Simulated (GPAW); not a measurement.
# A GW chain in GPAW: SbSI (Pnma), part 2 of 2

Wanted: ground state, empty states, screening and self-energy for SbSI (Pnma).

GPAW 26.7.0; LDA and many-body steps on it, plane waves. Known limits of the many-body steps: not at the basis limit; no spin-orbit coupling; coarse k mesh.

So far. Step 2 (Ground state): The gap is indirect, with the least direct gap 0.12 eV higher. The pressure of -4 GPa says that this functional would shrink the cell; it is kept. Step 3 (Bands along the symmetry lines): The gap is 1.461 eV, −0.001 eV from the run before at this level.

The database entry behind the starting cell differs from later determinations by our own check (chain axis about 1.5 % long), so it need not match the best structure at ambient conditions.

## (4) Empty states on the mesh, 2×4×2 mesh, 434 bands

Level of this step: DFT, LDA, plane waves, PAW (GPAW).

The sums over transitions need many empty states on a uniform mesh; this step solves for them.

run.py

```python
import json
import numpy as np
from gpaw.mpi import world
from gpaw import GPAW

calc = GPAW('gs.gpw').fixed_density(kpts={'size': (2, 4, 2), 'gamma': True},
    nbands=506,
    convergence={'bands': 434},
    update_fermi_level=True,
    txt='nscf.txt')
calc.write('full.gpw', mode='all')
res = {}
kpts = calc.get_ibz_k_points()
res['kpts'] = kpts
res['eigenvalues'] = [calc.get_eigenvalues(kpt=k) for k in range(len(kpts))]
res['n_electrons'] = calc.get_number_of_electrons()

if world.rank == 0:
    with open('result.json', 'w') as f:
        json.dump(res, f, default=lambda x: x.tolist())
```

Command:

```bash
$ mpirun -n 8 gpaw python run.py
```

Numbers of over 12 decimals in the logs are rounded to 6 here.

Log:

```text
Diagonalizing LCAO Hamiltonian
Converting LCAO to pw mode
convergence criteria:
- Maximum integral of absolute [eigenst]ate change: 4e-08 eV^2 / valence electron
maximum number of iterations: 100

SCF iterations
|iter     |     time |      energy | eigst |  dens |
|iter:   1|  |             | +4.11 |       |
|iter:   2|  |             | +2.93 |       |
|iter:   3|  |             | +1.93 |       |
[...]
|iter:  17|  |             | -6.81 |       |
|iter:  18|  |             | -7.11 |       |
|iter:  19|  |             | -7.42c|       |
SCF steps: 19
  __  _  _
 | _ |_)|_||  |
 |__||  | ||/\| - 26.7.0

Input parameters:
  mode=PW(ecut=450.000000),
  convergence={'bands': 434},
  gpts=array([42, 21, 50]),
  kpts=MonkhorstPack(size=(2, 4, 2), gamma=True),
  maxiter=100,
  nbands=506,
  occupations=Occupations(name='fermi-dirac', width=0.001, fixmagmom=False),
  parallel={},
  xc=XC(name='LDA')
# Writing to full.gpw (mode='all')
  [... matrices ...]

timing:  # [seconds]
  Total: 0.756  # ━━━━━━━━━━━━━━━━━━━━━━━━━━━━━━━━━━━━━━━━━━━━━━━━━━━━━━━━━━━
```

It took 13 min on 8 MPI ranks of Arm Neoverse V1, shared host; peak memory 3.7 GiB; 1.5 h of CPU time.

This step gave:

```yaml
gap: 1.462 eV
k_of_the_valence_top: 0, 0.5, 0.5
k_of_the_conduction_bottom: 0.5, 0, 0.5
least_direct_gap: 1.650 eV
k_points_computed: 12
lowest_point_of_the_top_converged_band_above_the_valence_top: 53.7329 eV
```

On this mesh the gap is 1.462 eV.

## (5) Screening and self-energy, 2×4×2 mesh, 424 bands, screening to 65 eV

Now the one-shot GW correction: screening in the RPA, then the self-energy of the levels asked for.

This step: G0W0 on LDA, plane waves, PAW.

run.py

```python
import json
import numpy as np
from gpaw.mpi import world
from gpaw.response.g0w0 import G0W0

gw = G0W0('full.gpw',
    filename='gw',
    kpts=[0, 5, 7],
    bands=(54, 58),
    ecut=65,
    nbands=424,
    integrate_gamma='WS',
    ppa=True)
gw.calculate()
res = {mode: {k: v for k, v in r.items() if k != 'sigma_eskwn'}
       for mode, r in gw.all_results.items()}

if world.rank == 0:
    with open('result.json', 'w') as f:
        json.dump(res, f, default=lambda x: x.tolist())
```

Command:

```bash
$ mpirun -n 8 gpaw python run.py
```

Log:

```text
Using integrator: PointIntegrator
FrequencyGridDescriptor(from 0.000+0.000j to 0.000+27.211j eV, 2 points)
Nonperiodic BCs:  [False False False]
Using integrator: PointIntegrator
FrequencyGridDescriptor(from 0.000+0.000j to 0.000+27.211j eV, 2 points)
Nonperiodic BCs:  [False False False]
  ___  _ _ _
 |   || | | |
 | | || | | |
 |__ ||_____|
 |___|

BZ k-points: Symmetries present (total): 2

  [... matrices ...]
16 k-points: 2 x 4 x 2 Monkhorst-Pack grid + [1/4,1/8,1/4]
12 k-points in the irreducible part of the Brillouin zone
       k-points in crystal coordinates                weights
   0:     0.00000000    0.00000000    0.00000000          1/16
   1:     0.00000000    0.00000000    0.50000000          1/16
   2:     0.00000000    0.25000000    0.00000000          2/16
   3:     0.00000000    0.25000000    0.50000000          2/16
   4:     0.00000000    0.50000000    0.00000000          1/16
   5:     0.00000000    0.50000000    0.50000000          1/16
   6:     0.50000000    0.00000000    0.00000000          1/16
   7:     0.50000000    0.00000000    0.50000000          1/16
   8:     0.50000000    0.25000000    0.00000000          2/16
   9:     0.50000000    0.25000000    0.50000000          2/16
          ...
  11:     0.50000000    0.50000000    0.50000000          1/16

Distributing spins, k-points and bands (1 x 3 x 4) over 8 processes
Number of blocks: 1

Quasi particle states:
k-points (IBZ indices): [0, 5, 7]
Band range: (54, 58)
  [... matrices ...]
Computational parameters:
Plane wave cut-off: 65 eV
Number of bands: 424
Coulomb cutoff: None
Broadening: 0.1 eV

fxc modes: GW
Kernel: RPA
Using Godby-Needs plasmon-pole approximation:
  Fitting energy: i*E0, E0 = 1.000 Hartree
Summing all q:

Calculating screened Coulomb potential
No Coulomb truncation
FrequencyGridDescriptor(from 0.000+0.000j to 0.000+27.211j eV, 2 points)
Removing empty qpoint cache files...

Calculating chi0 body with:
    Ground state adapter containing:
    Number of spins: 1
    Number of kpoints: 16
    Number of irreducible kpoints: 12
    Number of completely occupied states: 56
    Number of partially occupied states: 56
    Occupied states memory: 37.68310546875 M / cpu

    Linear response parametrization:
    q_c: [0.0, 0.0, 0.0]
    Number of frequency points: 2
    Planewave cutoff: 65.0
    Number of bands: 424
    Number of planewaves: 423
    Broadening (eta): 1e-06
    comm.size: 8
    kncomm.size: 8
    blockcomm.size: 1

    Memory estimate of potentially large arrays:
        chi0_wGG: 5.460480 M / cpu
Integrating chi0 body.

Symmetries of q_c:
    Direct symmetries (Uq -> q): 2
    Indirect symmetries (TUq -> q): 0
In total 2 allowed symmetries.

  [... matrices ...]
12 groups of equivalent kpoints. 25.0% reduction.

Integral kind: response function
Integrating chi0 head and wings.

Symmetries of q_c:
    Direct symmetries (Uq -> q): 2
    Indirect symmetries (TUq -> q): 0
In total 2 allowed symmetries.

  [... matrices ...]
12 groups of equivalent kpoints. 25.0% reduction.

Integral kind: response function wings

Calculating chi0 body with:
    Ground state adapter containing:
    Number of spins: 1
    Number of kpoints: 16
    Number of irreducible kpoints: 12
    Number of completely occupied states: 56
    Number of partially occupied states: 56
    Occupied states memory: 37.68310546875 M / cpu

    Linear response parametrization:
[... the further q-points ...]

Results:
f:      Occupation numbers
eps:     KS-eigenvalues [eV]
vxc:     KS vxc [eV]
exx:     Exact exchange [eV]
sigma:   Self-energies [eV]
dsigma:  Self-energy derivatives
Z:       Renormalization factors
qp:      QP-energies [eV]

k-point 0 (0): (0.000, 0.000, 0.000)                GW
band       f     eps     vxc     exx   sigma  dsigma       Z      qp
                                                                   GW
  54   1.000   3.760 -14.896 -16.564   1.738  -0.292   0.774   3.814
  55   1.000   4.011 -15.169 -17.073   1.934  -0.300   0.769   4.035
  56   0.000   5.979 -14.184 -10.631  -2.695  -0.266   0.790   6.656
  57   0.000   6.063 -14.162 -10.296  -2.950  -0.270   0.788   6.784

k-point 1 (5): (0.000, 0.500, 0.500)                GW
band       f     eps     vxc     exx   sigma  dsigma       Z      qp
                                                                   GW
  54   1.000   4.154 -15.601 -17.224   1.740  -0.283   0.779   4.246
  55   1.000   4.154 -15.601 -17.224   1.740  -0.283   0.779   4.246
  56   0.000   6.243 -13.258  -9.436  -3.019  -0.266   0.790   6.877
  57   0.000   6.243 -13.258  -9.436  -3.019  -0.266   0.790   6.877

k-point 2 (7): (0.500, 0.000, 0.500)                GW
band       f     eps     vxc     exx   sigma  dsigma       Z      qp
                                                                   GW
  54   1.000   3.967 -15.111 -17.037   1.934  -0.291   0.775   3.973
  55   1.000   3.967 -15.111 -17.037   1.934  -0.291   0.775   3.973
  56   0.000   5.617 -13.624  -9.697  -3.031  -0.259   0.794   6.328
  57   0.000   5.617 -13.624  -9.697  -3.031  -0.259   0.794   6.328
```

Run time: 18 min. Hardware: 8 MPI ranks; peak memory 7.2 GiB; 2 h of CPU time.

Numbers from this step:

| Item | Value |
| --- | --- |
| G0W0 gap on the points computed | 2.082 eV |
| least direct G0W0 gap on the computed points | 2.355 eV |
| Z at the valence top | 0.7793 |
| Z at the conduction bottom | 0.7941 |
| starting gap on the mesh | 1.462 eV |
| k of the valence top | 0, 0.5, 0.5 |
| k of the conduction bottom | 0.5, 0, 0.5 |

The gap on the mesh goes from 1.46 eV to 2.08 eV, a correction of +0.62 eV.

Limits: finite bands, cutoff and mesh; no spin-orbit coupling; coarse k mesh. v1 is the top filled band, c1 the lowest empty one. Levels before and after the correction, in eV, zero at the valence-band top of each column:

```csv
,conduction bottom,valence top
Kohn-Sham,1.46,0.00
G0W0,2.08,0.00
```

```csv
,level,energy (eV)
Kohn-Sham,(0 0.5 0.5) v2-v1,0.000
Kohn-Sham,(0 0.5 0.5) c1-c2,2.089
Kohn-Sham,(0.5 0 0.5) v2-v1,-0.188
Kohn-Sham,(0.5 0 0.5) c1-c2,1.462
G0W0,(0 0.5 0.5) v2-v1,0.000
G0W0,(0 0.5 0.5) c1-c2,2.631
G0W0,(0.5 0 0.5) v2-v1,-0.273
G0W0,(0.5 0 0.5) c1-c2,2.082
```

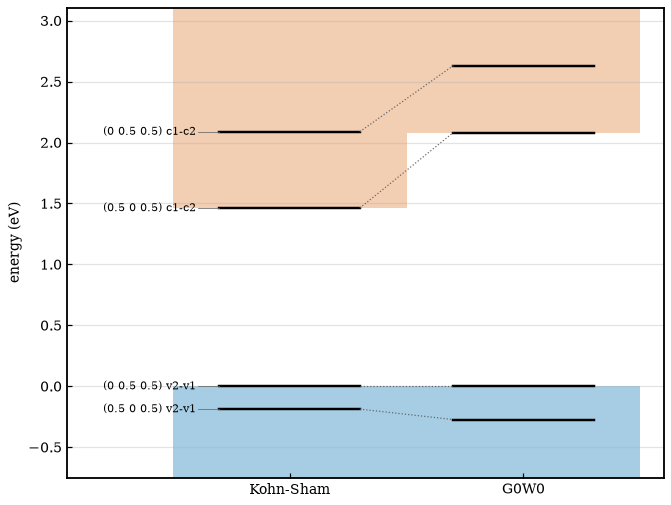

Levels before and after the correction. Shaded: valence and conduction bands.

## (6) Where the time went

Times are wall times on 8 MPI ranks of Arm Neoverse V1, shared host, good to a factor of about two.

```
                          step     time  share  memory (GiB)
                  ground state  3.7 min    9 %           2.6
bands along the symmetry lines  6.5 min   16 %           3.4
      empty states on the mesh   13 min   32 %           3.7
     screening and self-energy   18 min   43 %           7.2
```

## (7) Results

```json
{
 "LDA gap": "1.46 eV, indirect",
 "G0W0 gap on the mesh": "2.08 eV",
 "GW settings": "2×4×2 mesh, 424 bands, screening to 65 eV, Godby-Needs plasmon pole",
 "known limits": "not at the basis limit; no spin-orbit coupling; coarse k mesh"
}
```

G0W0 moves the gap on the mesh from 1.46 eV to 2.08 eV (+0.62 eV), with Z of 0.78 and 0.79 at the edges. Only 3 of the mesh's irreducible points were corrected, so a valley elsewhere could overtake. Bands and cutoff are finite, so the gap is not at the basis limit. The miss can reach some tenths of an eV and take either sign; the mesh is an error of its own. These stock PAW sets were not made for GW; the filled d or f shell of I lies in the frozen core, which bears on start and correction. In the G0W0 run levels were corrected at 3 k points alone, so a gap called «on the mesh» is the least over those, and an edge elsewhere would be missed. The 2×4×2 mesh is coarse for this cell, which bears on the long-range parts of exchange and screening. The many-body steps are scalar-relativistic: spin-orbit coupling is not in them.

[Paths, hosts, dates, memory and timing lines, banners, echoed tables and standing remarks are left out of the program output.]

[Logs are printed without paths, hosts, clocks, repeated set-up lines and the standing remarks that a program may print on its own settings, such as how far it seeks lower states.]

[Runs of the session that timed out or met a known fault of the program may be left out.]

[Hosts, paths, dates, database ids (printed as entryN), source tags and the programs' standing remarks are cut or masked in the printed files.]
